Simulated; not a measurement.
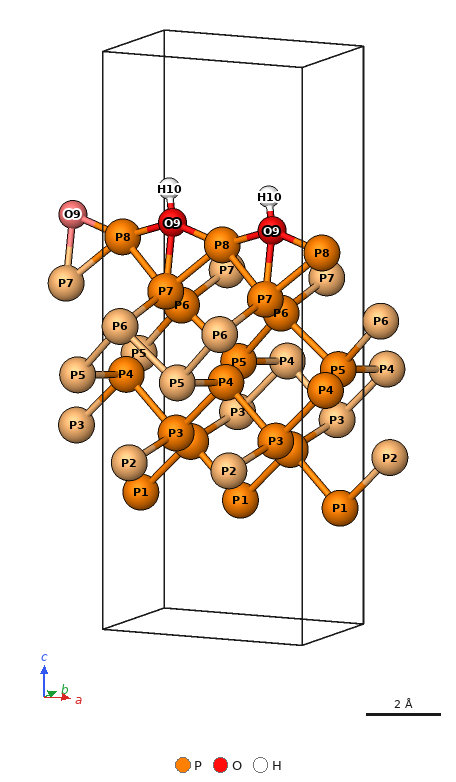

Figure 1. The input geometry (ball-and-stick view of the 2 × 1 repeat of the cell, with the vacuum cut short, seen slightly off an axis; neighbours outside the cell are drawn fainter; atoms are numbered from 1 in the order of the input). An atom can appear more than once, as a periodic image.

P8HO: geometry relaxation (part 1 of 3)

The run: geometry relaxation of P8HO (slab, 10 atoms in the cell). Method and program: DFT PBEsol, scalar-relativistic, plane waves, PAW, no spin polarisation.

The structure derives from an entry of the Crystallography Open Database. The input holds or restrains some coordinates. Forces given for the steps count only the free coordinates. It belongs to a series of runs on one base structure; here: OH put at a bridge P-P site. Figures and captions count atoms from 1; the log counts them from 0 in places.

Input file:
```yaml
crystal:
  lattice:
    - [3.3174135828, 0.0, 0.0]
    - [-1.6587067914, 5.1453556592, 0.0]
    - [0.0, 0.0, 27.6626174883]
  atoms:
    - { symbol: P, position: [0.8947174836, 0.7894349672, 0.307273887] }
    - { symbol: P, position: [0.3947174836, 0.7894349672, 0.3610235504] }
    - { symbol: P, position: [0.6052825164, 0.2105650328, 0.3831375336] }
    - { symbol: P, position: [0.1052825164, 0.2105650328, 0.4368871969] }
    - { symbol: P, position: [0.8866622496, 0.7727546446, 0.4438702168] }
    - { symbol: P, position: [0.3536702477, 0.7066166934, 0.4965223765] }
    - { symbol: P, position: [0.5589677382, 0.1168628312, 0.524211605] }
    - { symbol: P, position: [0.0893743735, 0.1778451111, 0.5726548561] }
    - { symbol: O, position: [0.5893743735, 1.1778451111, 0.5907297906] }
    - { symbol: H, position: [0.5241907845, 1.2290172928, 0.6225416754] }
basis:
  ecutwfc: 420
kpoints:
  mp_grid: { grid: [9, 6, 1] }
hamiltonian:
  xc: pbesol
scf:
  occupations: { method: gaussian, width: 0.1 }
output:
  forces: true
  eigenvalues: true
  write_density: true
  write_potential: true
  elf: true
  volumetric_format: npy
relax:
  adjacent_minimum: "off"
  f_tol: 0.03
  max_steps: 70
  constraints: [{ sites: [0, 1, 2, 3] }]
efield:
  axis: 3
  dipole_correction: true
  ramp_width: 0.04
```

Hardware: 2 threads of Arm Neoverse V2, 24 GiB of memory available, shared host.

Run as:
```bash
dft run input.yaml --threads 2 --pin off --max-ram 5120MiB --backend cpu --events-out ev --progress --plain --runs-dir out
```

What the program printed:
```
Engine: dft, aarch64-unknown-linux-gnu
Pseudopotentials: kind: paw
Pseudopotential: P, paw, valence charge 5, recommended cutoff 420 eV (normal), P.paw
Pseudopotential: O, paw, valence charge 6, recommended cutoff 420 eV (normal), O.paw
Pseudopotential: H, paw, valence charge 1, recommended cutoff 420 eV (normal), H.paw
Functional definition: PBEsol
  exchange = pbesol_x
  correlation = pbesol_c
Crystal: 10 atoms, lattice volume = 472.181 Å³
Basis set: ecut = 420 eV, 9205 PW (Γ), exchange–correlation on 48×80×384 points (8 copies of the dense FFT grid, shifted against one another)
Bands: 34, of which v1, the nominal top of the filled ones, is band 24 counted from 1 (23 counted from 0)
Symmetry: 1 space group operations
Space group: P1 (ITA 1), of the structure as read, at distance tolerance 7.8e-5 Å
k-points: 28 of 54 (time reversal used)
Non-local potential: P, projectors of the file, l = 0: 2, l = 1: 2, l = 2: 2
Non-local potential: O, projectors of the file, l = 0: 2, l = 1: 2, l = 2: 1
Non-local potential: H, projectors of the file, l = 0: 2, l = 1: 1
PAW form: soft (Blöchl's): semilocal exchange-correlation on the pseudo side does not see the compensation charge
PAW frozen core: P, regenerated for the run's functional, and the local potential with it (the file was generated under x = pbe(κ = 0.804, μ = 0.2195149727645171), c = pbe(β = 0.06672455060314922))
PAW frozen core: O, regenerated for the run's functional, and the local potential with it (the file was generated under x = pbe(κ = 0.804, μ = 0.2195149727645171), c = pbe(β = 0.06672455060314922))
PAW one-centre angular grid: P, 110 points (default); XC on 64 Gauss nodes
PAW one-centre angular grid: O, 110 points (default); XC on 64 Gauss nodes
PAW one-centre angular grid: H, 110 points (default); XC on 64 Gauss nodes
Initial density: superposition of atomic densities (neutral atoms: chi_scale 0, normalization atom), corrected by the library's trained network
Initial wavefunctions: pseudopotential atomic-orbital guess
Functional: x = pbesol(κ = 0.804, μ = 0.12345679012345678), c = pbesol(β = 0.046)
SCF iter   1: F=—  HF=-6489.634772 eV  |F-HF|=—  |Δ(HF+E_count)|=         —  Δρ=7.42e-3  dr2=1.60e0  ethr=1.77e-3  p=0.145 e·Å  D=5.57e-2 V/Å  ΔV_dip=-1.54 eV  dr2_dipole=6.10e-1  V_vac-E_F(+/−)=3.91/5.45 eV  ⟨swp⟩=11.7  Hψ=7132  notcnv=0  defer=1
efield: sawtooth ramp at fractional position 0.9449 (placed from the atoms, in the widest stretch of the axis that holds none; the zero of the levels goes with the place), width 0.0400; the density the first Hamiltonian is built on has a dipole p = 0.145 e·Å; the dipole correction subtracts the counter field D = 5.57e-2 V/Å, which shifts the + side's vacuum level by -1.54 eV against the − side's; the planar-averaged density in the ramp window peaks in size at 2.3e-6 e/Å³
preconditioner: auto → LDOS  [metal: Δε(μ)=0.013 eV  Ē_g=9.237 eV  σ=0.100 eV  W_gap=0.07  n_scr=42 (ndim 8)  ℏωp=11.5 eV  f_vac=0.608  D(μ)=3.70/eV (n_scr^D=10)  β→1.0]
SCF iter   2: F=—  HF=-6489.603495 eV  |F-HF|=—  |Δ(HF+E_count)|=   3.13e-2  Δρ=7.40e-3  dr2=1.17e0  ethr=1.77e-3  p=0.314 e·Å  D=1.20e-1 V/Å  ΔV_dip=-3.32 eV  dr2_dipole=3.26e-1  V_vac-E_F(+/−)=1.91/5.23 eV  ⟨swp⟩=3.8  Hψ=2024  notcnv=0  defer=109
SCF iter   3: F=—  HF=-6489.521923 eV  |F-HF|=—  |Δ(HF+E_count)|=   8.16e-2  Δρ=1.77e-3  dr2=4.67e-2  ethr=1.77e-3  p=0.255 e·Å  D=9.76e-2 V/Å  ΔV_dip=-2.70 eV  dr2_dipole=1.67e-2  V_vac-E_F(+/−)=2.55/5.26 eV  ⟨swp⟩=2.7  Hψ=1311  notcnv=0  defer=109
SCF iter   4: F=—  HF=-6489.519668 eV  |F-HF|=—  |Δ(HF+E_count)|=   2.26e-3  Δρ=6.80e-4  dr2=5.16e-3  ethr=9.93e-5  p=0.271 e·Å  D=1.04e-1 V/Å  ΔV_dip=-2.87 eV  dr2_dipole=8.93e-4  V_vac-E_F(+/−)=2.38/5.25 eV  ⟨swp⟩=2.3  Hψ=1394  notcnv=0  defer=94
SCF iter   5: F=—  HF=-6489.519453 eV  |F-HF|=—  |Δ(HF+E_count)|=   2.15e-4  Δρ=2.37e-4  dr2=3.53e-4  ethr=1.10e-5  p=0.274 e·Å  D=1.05e-1 V/Å  ΔV_dip=-2.90 eV  dr2_dipole=4.40e-6  V_vac-E_F(+/−)=2.33/5.23 eV  ⟨swp⟩=2.1  Hψ=1418  notcnv=0  defer=94
SCF iter   6: F=—  HF=-6489.519540 eV  |F-HF|=—  |Δ(HF+E_count)|=   8.71e-5  Δρ=8.41e-5  dr2=7.10e-5  ethr=7.52e-7  p=0.274 e·Å  D=1.05e-1 V/Å  ΔV_dip=-2.91 eV  dr2_dipole=8.12e-6  V_vac-E_F(+/−)=2.33/5.23 eV  ⟨swp⟩=2.2  Hψ=1574  notcnv=0  defer=94
SCF iter   7: F=-6489.519533 eV  HF=-6489.519550 eV  |F-HF|=1.68e-5  |Δ(HF+E_count)|=   1.01e-5  Δρ=2.75e-5  dr2=1.69e-5  ethr=4.79e-8  p=0.274 e·Å  D=1.05e-1 V/Å  ΔV_dip=-2.91 eV  dr2_dipole=5.53e-6  V_vac-E_F(+/−)=2.33/5.23 eV  ⟨swp⟩=26.3  Hψ=12459  notcnv=0
SCF 1 converged in 7 iterations: F = -6489.519533 eV  dr2 = 1.69e-5
  greatest PAW one-centre occupation: 0.892 electrons in one spin orbital (limit 2), on the O atom at site 8 (counted from 0), in its partial waves of l = 0
relax step   1: F+E_penalty+E_count = -6489.51953297 eV  Δ(F+E_penalty+E_count) = +0.000e0 eV  max|allowed force component| = 7.533e0 eV/Å  Δτ_max = 0.0000 Å  (7 SCF iters, dr2 threshold 2.25e-5 eV, accepted)
Initial density: handed on by an earlier stage of this run
Initial wavefunctions: those handed on with the density
iter 1 solved again at ethr=7.28e-4 eV; its pass at ethr=3.10e-3 eV (dr2=3.42e-1 eV) is discarded
SCF iter   1: F=—  HF=-6490.983813 eV  |F-HF|=—  |Δ(HF+E_count)|=         —  Δρ=1.11e-2  dr2=3.60e-1  ethr=7.28e-4  p=0.274 e·Å  D=1.05e-1 V/Å  ΔV_dip=-2.91 eV  dr2_dipole=4.97e-2  V_vac-E_F(+/−)=2.40/5.31 eV  ⟨swp⟩=2.0  Hψ=4647  notcnv=0  defer=75
efield: sawtooth ramp at fractional position 0.9449 (handed on by an earlier solve), width 0.0400; the density the first Hamiltonian is built on has a dipole p = 0.274 e·Å; the dipole correction subtracts the counter field D = 1.05e-1 V/Å, which shifts the + side's vacuum level by -2.91 eV against the − side's; the planar-averaged density in the ramp window peaks in size at 5.4e-7 e/Å³
preconditioner: auto → LDOS  [metal: Δε(μ)=0.016 eV  Ē_g=9.065 eV  σ=0.100 eV  W_gap=0.09  n_scr=42 (ndim 8)  ℏωp=11.5 eV  f_vac=0.607  D(μ)=2.70/eV (n_scr^D=8)  β→1.0]
SCF iter   2: F=—  HF=-6490.952489 eV  |F-HF|=—  |Δ(HF+E_count)|=   3.13e-2  Δρ=4.90e-3  dr2=1.26e-1  ethr=7.28e-4  p=0.223 e·Å  D=8.53e-2 V/Å  ΔV_dip=-2.36 eV  dr2_dipole=1.18e-2  V_vac-E_F(+/−)=2.89/5.25 eV  ⟨swp⟩=2.8  Hψ=1750  notcnv=0  defer=75
SCF iter   3: F=—  HF=-6490.920456 eV  |F-HF|=—  |Δ(HF+E_count)|=   3.20e-2  Δρ=1.60e-3  dr2=2.80e-2  ethr=2.67e-4  p=0.287 e·Å  D=1.10e-1 V/Å  ΔV_dip=-3.04 eV  dr2_dipole=7.20e-3  V_vac-E_F(+/−)=2.23/5.27 eV  ⟨swp⟩=2.8  Hψ=1729  notcnv=0  defer=75
SCF iter   4: F=—  HF=-6490.915556 eV  |F-HF|=—  |Δ(HF+E_count)|=   4.90e-3  Δρ=5.42e-4  dr2=1.36e-3  ethr=5.95e-5  p=0.272 e·Å  D=1.04e-1 V/Å  ΔV_dip=-2.88 eV  dr2_dipole=1.70e-5  V_vac-E_F(+/−)=2.38/5.26 eV  ⟨swp⟩=2.2  Hψ=1562  notcnv=0  defer=86
SCF iter   5: F=—  HF=-6490.915429 eV  |F-HF|=—  |Δ(HF+E_count)|=   1.26e-4  Δρ=9.08e-5  dr2=2.67e-5  ethr=2.89e-6  p=0.270 e·Å  D=1.04e-1 V/Å  ΔV_dip=-2.86 eV  dr2_dipole=8.08e-10  V_vac-E_F(+/−)=2.40/5.26 eV  ⟨swp⟩=2.0  Hψ=1526  notcnv=0  defer=86
SCF iter   6: F=-6490.915485 eV  HF=-6490.915482 eV  |F-HF|=3.60e-6  |Δ(HF+E_count)|=   5.27e-5  Δρ=2.92e-5  dr2=7.66e-6  ethr=5.67e-8  p=0.270 e·Å  D=1.04e-1 V/Å  ΔV_dip=-2.86 eV  dr2_dipole=6.57e-7  V_vac-E_F(+/−)=2.40/5.26 eV  ⟨swp⟩=23.6  Hψ=12048  notcnv=0
SCF 2 converged in 6 iterations: F = -6490.915485 eV  dr2 = 7.66e-6
  greatest PAW one-centre occupation: 0.891 electrons in one spin orbital (limit 2), on the O atom at site 8 (counted from 0), in its partial waves of l = 0
relax step   2: F+E_penalty+E_count = -6490.91548539 eV  Δ(F+E_penalty+E_count) = -1.396e0 eV  max|allowed force component| = 7.834e0 eV/Å  Δτ_max = 0.1929 Å  (6 SCF iters, dr2 threshold 1.00e-4 eV, accepted)
[... from here on the SCF iterations and repeated set-up lines of each step are left out, up to the last step ...]
SCF 3 converged in 5 iterations: F = -6492.810834 eV  dr2 = 7.50e-5
relax step   3: F+E_penalty+E_count = -6492.81083372 eV  Δ(F+E_penalty+E_count) = -1.895e0 eV  max|allowed force component| = 4.555e0 eV/Å  Δτ_max = 0.1945 Å  (5 SCF iters, dr2 threshold 1.00e-4 eV, accepted)
SCF 4 converged in 6 iterations: F = -6493.534092 eV  dr2 = 2.73e-5
relax step   4: F+E_penalty+E_count = -6493.53409235 eV  Δ(F+E_penalty+E_count) = -7.233e-1 eV  max|allowed force component| = 1.992e0 eV/Å  Δτ_max = 0.1952 Å  (6 SCF iters, dr2 threshold 1.00e-4 eV, accepted)
SCF 5 converged in 6 iterations: F = -6493.745528 eV  dr2 = 9.06e-6
relax step   5: F+E_penalty+E_count = -6493.74552845 eV  Δ(F+E_penalty+E_count) = -2.114e-1 eV  max|allowed force component| = 7.705e-1 eV/Å  Δτ_max = 0.2000 Å  (6 SCF iters, dr2 threshold 1.00e-4 eV, accepted)
SCF 6 converged in 5 iterations: F = -6493.856714 eV  dr2 = 3.25e-5
relax step   6: F+E_penalty+E_count = -6493.85671382 eV  Δ(F+E_penalty+E_count) = -1.112e-1 eV  max|allowed force component| = 8.216e-1 eV/Å  Δτ_max = 0.1195 Å  (5 SCF iters, dr2 threshold 8.88e-5 eV, accepted)
SCF 7 converged in 6 iterations: F = -6494.031104 eV  dr2 = 5.51e-6
relax step   7: F+E_penalty+E_count = -6494.03110384 eV  Δ(F+E_penalty+E_count) = -1.744e-1 eV  max|allowed force component| = 1.289e0 eV/Å  Δτ_max = 0.1950 Å  (6 SCF iters, dr2 threshold 1.00e-4 eV, accepted)
SCF 8 converged in 6 iterations: F = -6494.299627 eV  dr2 = 8.58e-6
relax step   8: F+E_penalty+E_count = -6494.29962733 eV  Δ(F+E_penalty+E_count) = -2.685e-1 eV  max|allowed force component| = 1.558e0 eV/Å  Δτ_max = 0.1949 Å  (6 SCF iters, dr2 threshold 1.00e-4 eV, accepted)
SCF 9 converged in 6 iterations: F = -6494.580930 eV  dr2 = 1.97e-5
relax step   9: F+E_penalty+E_count = -6494.58093049 eV  Δ(F+E_penalty+E_count) = -2.813e-1 eV  max|allowed force component| = 1.349e0 eV/Å  Δτ_max = 0.1944 Å  (6 SCF iters, dr2 threshold 1.00e-4 eV, accepted)
SCF 10 converged in 6 iterations: F = -6494.857800 eV  dr2 = 1.86e-5
relax step  10: F+E_penalty+E_count = -6494.85779976 eV  Δ(F+E_penalty+E_count) = -2.769e-1 eV  max|allowed force component| = 5.640e-1 eV/Å  Δτ_max = 0.1958 Å  (6 SCF iters, dr2 threshold 1.00e-4 eV, accepted)
SCF 11 converged in 6 iterations: F = -6494.985397 eV  dr2 = 2.11e-5
relax step  11: F+E_penalty+E_count = -6494.98539706 eV  Δ(F+E_penalty+E_count) = -1.276e-1 eV  max|allowed force component| = 4.807e-1 eV/Å  Δτ_max = 0.2000 Å  (6 SCF iters, dr2 threshold 5.56e-5 eV, accepted)
SCF 12 converged in 7 iterations: F = -6495.096315 eV  dr2 = 1.76e-6
relax step  12: F+E_penalty+E_count = -6495.09631479 eV  Δ(F+E_penalty+E_count) = -1.109e-1 eV  max|allowed force component| = 7.173e-1 eV/Å  Δτ_max = 0.1947 Å  (7 SCF iters, dr2 threshold 4.04e-5 eV, accepted)
SCF 13 converged in 6 iterations: F = -6495.175777 eV  dr2 = 3.72e-5
relax step  13: F+E_penalty+E_count = -6495.17577678 eV  Δ(F+E_penalty+E_count) = -7.946e-2 eV  max|allowed force component| = 5.571e-1 eV/Å  Δτ_max = 0.2000 Å  (6 SCF iters, dr2 threshold 1.00e-4 eV, accepted)
SCF 14 converged in 6 iterations: F = -6495.248490 eV  dr2 = 6.30e-5
relax step  14: F+E_penalty+E_count = -6495.24848976 eV  Δ(F+E_penalty+E_count) = -7.271e-2 eV  max|allowed force component| = 2.917e-1 eV/Å  Δτ_max = 0.1946 Å  (6 SCF iters, dr2 threshold 1.00e-4 eV, accepted)
SCF 15 converged in 6 iterations: F = -6495.293207 eV  dr2 = 2.14e-5
relax step  15: F+E_penalty+E_count = -6495.29320665 eV  Δ(F+E_penalty+E_count) = -4.472e-2 eV  max|allowed force component| = 2.705e-1 eV/Å  Δτ_max = 0.2000 Å  (6 SCF iters, dr2 threshold 2.33e-5 eV, accepted)
SCF 16 converged in 6 iterations: F = -6495.319211 eV  dr2 = 1.89e-5
relax step  16: F+E_penalty+E_count = -6495.31921069 eV  Δ(F+E_penalty+E_count) = -2.600e-2 eV  max|allowed force component| = 1.127e0 eV/Å  Δτ_max = 0.1919 Å  (6 SCF iters, dr2 threshold 2.01e-5 eV, accepted)
SCF 17 converged in 6 iterations: F = -6495.372940 eV  dr2 = 1.29e-5
relax step  17: F+E_penalty+E_count = -6495.37293979 eV  Δ(F+E_penalty+E_count) = -5.373e-2 eV  max|allowed force component| = 6.161e-1 eV/Å  Δτ_max = 0.2000 Å  (6 SCF iters, dr2 threshold 1.00e-4 eV, accepted)
SCF 18 converged in 6 iterations: F = -6495.409427 eV  dr2 = 9.55e-6
relax step  18: F+E_penalty+E_count = -6495.40942723 eV  Δ(F+E_penalty+E_count) = -3.649e-2 eV  max|allowed force component| = 5.536e-1 eV/Å  Δτ_max = 0.1928 Å  (6 SCF iters, dr2 threshold 1.00e-4 eV, accepted)
SCF 19 converged in 6 iterations: F = -6495.437254 eV  dr2 = 8.92e-6
relax step  19: F+E_penalty+E_count = -6495.43725427 eV  Δ(F+E_penalty+E_count) = -2.783e-2 eV  max|allowed force component| = 6.371e-1 eV/Å  Δτ_max = 0.1949 Å  (6 SCF iters, dr2 threshold 9.16e-5 eV, accepted)
SCF 20 converged in 6 iterations: F = -6495.465087 eV  dr2 = 6.77e-6
relax step  20: F+E_penalty+E_count = -6495.46508670 eV  Δ(F+E_penalty+E_count) = -2.783e-2 eV  max|allowed force component| = 2.532e-1 eV/Å  Δτ_max = 0.2000 Å  (6 SCF iters, dr2 threshold 1.00e-4 eV, accepted)
SCF 21 converged in 7 iterations: F = -6495.482843 eV  dr2 = 1.66e-6
relax step  21: F+E_penalty+E_count = -6495.48284286 eV  Δ(F+E_penalty+E_count) = -1.776e-2 eV  max|allowed force component| = 1.560e-1 eV/Å  Δτ_max = 0.2000 Å  (7 SCF iters, dr2 threshold 1.01e-5 eV, accepted)
SCF 22 converged in 7 iterations: F = -6495.500107 eV  dr2 = 6.51e-7
relax step  22: F+E_penalty+E_count = -6495.50010693 eV  Δ(F+E_penalty+E_count) = -1.726e-2 eV  max|allowed force component| = 3.140e-1 eV/Å  Δτ_max = 0.1931 Å  (7 SCF iters, dr2 threshold 3.84e-6 eV, accepted)
SCF 23 converged in 6 iterations: F = -6495.507102 eV  dr2 = 1.45e-5
relax step  23: F+E_penalty+E_count = -6495.50710185 eV  Δ(F+E_penalty+E_count) = -6.995e-3 eV  max|allowed force component| = 4.435e-1 eV/Å  Δτ_max = 0.1983 Å  (6 SCF iters, dr2 threshold 3.75e-5 eV, accepted)
SCF 24 converged in 6 iterations: F = -6495.514174 eV  dr2 = 6.70e-6
relax step  24: F+E_penalty+E_count = -6495.51417374 eV  Δ(F+E_penalty+E_count) = -7.072e-3 eV  max|allowed force component| = 6.763e-1 eV/Å  Δτ_max = 0.1920 Å  (6 SCF iters, dr2 threshold 1.00e-4 eV, accepted)
SCF 25 converged in 6 iterations: F = -6495.520796 eV  dr2 = 2.52e-6
relax step  25: F+E_penalty+E_count = -6495.52079633 eV  Δ(F+E_penalty+E_count) = -6.623e-3 eV  max|allowed force component| = 3.396e-1 eV/Å  Δτ_max = 0.0814 Å  (6 SCF iters, dr2 threshold 1.00e-4 eV, accepted)
SCF 26 converged in 6 iterations: F = -6495.524611 eV  dr2 = 6.80e-6
relax step  26: F+E_penalty+E_count = -6495.52461099 eV  Δ(F+E_penalty+E_count) = -3.815e-3 eV  max|allowed force component| = 8.416e-2 eV/Å  Δτ_max = 0.1529 Å  (6 SCF iters, dr2 threshold 2.91e-5 eV, accepted)
SCF 27 converged in 9 iterations: F = -6495.514026 eV  dr2 = 5.65e-8
relax step  27: F+E_penalty+E_count = -6495.51402553 eV  Δ(F+E_penalty+E_count) = +1.059e-2 eV  max|allowed force component| = 4.505e-1 eV/Å  Δτ_max = 0.0576 Å  (9 SCF iters, rejected (line search))
SCF 28 converged in 9 iterations: F = -6495.526174 eV  dr2 = 2.35e-8
relax step  28: F+E_penalty+E_count = -6495.52617364 eV  Δ(F+E_penalty+E_count) = -1.563e-3 eV  max|allowed force component| = 2.464e-2 eV/Å  Δτ_max = 0.0288 Å  (9 SCF iters, accepted)
SCF iter   1: F=—  HF=-6495.526682 eV  |F-HF|=—  |Δ(HF+E_count)|=         —  Δρ=1.64e-3  dr2=3.57e-3  ethr=9.84e-5  p=0.078 e·Å  D=2.98e-2 V/Å  ΔV_dip=-0.82 eV  dr2_dipole=1.09e-7  V_vac-E_F(+/−)=4.43/5.25 eV  ⟨swp⟩=2.1  Hψ=2270  notcnv=0  defer=81
efield: sawtooth ramp at fractional position 0.9449 (handed on by an earlier solve), width 0.0400; the density the first Hamiltonian is built on has a dipole p = 0.078 e·Å; the dipole correction subtracts the counter field D = 2.98e-2 V/Å, which shifts the + side's vacuum level by -0.82 eV against the − side's; the planar-averaged density in the ramp window peaks in size at 1.4e-6 e/Å³
preconditioner: auto → LDOS  [metal: Δε(μ)=0.035 eV  Ē_g=9.100 eV  σ=0.100 eV  W_gap=0.19  n_scr=42 (ndim 8)  ℏωp=11.5 eV  f_vac=0.594  D(μ)=2.42/eV (n_scr^D=8)  β→1.0]
SCF iter   2: F=—  HF=-6495.526562 eV  |F-HF|=—  |Δ(HF+E_count)|=   1.20e-4  Δρ=3.11e-4  dr2=6.26e-4  ethr=7.60e-6  p=0.078 e·Å  D=2.99e-2 V/Å  ΔV_dip=-0.83 eV  dr2_dipole=1.56e-5  V_vac-E_F(+/−)=4.43/5.25 eV  ⟨swp⟩=2.1  Hψ=1817  notcnv=0  defer=78
SCF iter   3: F=—  HF=-6495.526469 eV  |F-HF|=—  |Δ(HF+E_count)|=   9.34e-5  Δρ=2.27e-4  dr2=8.35e-4  ethr=1.33e-6  p=0.074 e·Å  D=2.84e-2 V/Å  ΔV_dip=-0.79 eV  dr2_dipole=1.42e-4  V_vac-E_F(+/−)=4.47/5.25 eV  ⟨swp⟩=2.4  Hψ=1536  notcnv=0  defer=78
SCF iter   4: F=—  HF=-6495.526337 eV  |F-HF|=—  |Δ(HF+E_count)|=   1.31e-4  Δρ=6.72e-5  dr2=4.17e-5  ethr=1.33e-6  p=0.077 e·Å  D=2.95e-2 V/Å  ΔV_dip=-0.82 eV  dr2_dipole=2.96e-6  V_vac-E_F(+/−)=4.44/5.25 eV  ⟨swp⟩=2.2  Hψ=1325  notcnv=0  defer=78
SCF iter   5: F=—  HF=-6495.526362 eV  |F-HF|=—  |Δ(HF+E_count)|=   2.49e-5  Δρ=2.24e-5  dr2=2.02e-6  ethr=8.88e-8  p=0.077 e·Å  D=2.94e-2 V/Å  ΔV_dip=-0.81 eV  dr2_dipole=5.25e-8  V_vac-E_F(+/−)=4.44/5.25 eV  ⟨swp⟩=2.2  Hψ=1529  notcnv=0  defer=78
SCF iter   6: F=—  HF=-6495.526362 eV  |F-HF|=—  |Δ(HF+E_count)|=   5.10e-7  Δρ=6.42e-6  dr2=2.73e-7  ethr=4.30e-9  p=0.077 e·Å  D=2.94e-2 V/Å  ΔV_dip=-0.81 eV  dr2_dipole=3.45e-10  V_vac-E_F(+/−)=4.44/5.25 eV  ⟨swp⟩=2.0  Hψ=1522  notcnv=0  defer=78
SCF iter   7: F=-6495.526362 eV  HF=-6495.526362 eV  |F-HF|=1.50e-8  |Δ(HF+E_count)|=   2.51e-8  Δρ=2.03e-6  dr2=2.82e-8  ethr=2.13e-10  p=0.077 e·Å  D=2.94e-2 V/Å  ΔV_dip=-0.81 eV  dr2_dipole=1.48e-9  V_vac-E_F(+/−)=4.44/5.25 eV  ⟨swp⟩=19.3  Hψ=8764  notcnv=0
SCF 29 converged in 7 iterations: F = -6495.526362 eV  dr2 = 2.82e-8
relax step  29: F+E_penalty+E_count = -6495.52636172 eV  Δ(F+E_penalty+E_count) = -1.881e-4 eV  max|allowed force component| = 1.548e-2 eV/Å  Δτ_max = 0.0340 Å  (7 SCF iters, accepted)
```

Time and hardware: the PBEsol relaxation behind this (10 atoms in its input) took 12 min on 2 threads of Arm Neoverse V2. The machine was shared with other jobs. The program was a development build.
